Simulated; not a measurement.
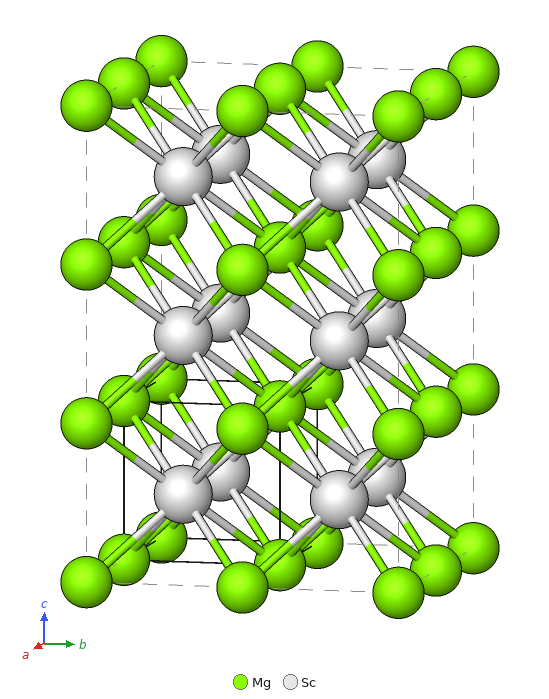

Ball-and-stick drawing of the structure, looking slightly off an axis. A 2×2×3 array of cells is drawn; the conventional unit cell has the solid edges.

- Chemical formula MgSc.
- The lattice is primitive cubic and the space group Pm-3m (No. 221).
- This arrangement goes by the name caesium chloride (CsCl, B2) type.
- In the cell are 1 Mg, 1 Sc, which makes 1 formula unit.
- The neighbours of Mg are eight Sc in a cubic arrangement. The neighbours of Sc are eight Mg in a cubic arrangement.
- The bonds build a three-dimensional framework.

The model was built from a structure listed in the Materials Project. The picture shows the end point of a geometry optimisation with DFT PBE, scalar-relativistic, plane waves, PAW.

The PBE cell relaxation behind this (2 atoms in its input) took 23 s (wall time) on one thread of Arm Neoverse V1, with a peak memory of 0.4 GiB. The host was shared with other jobs. The program was a development build.
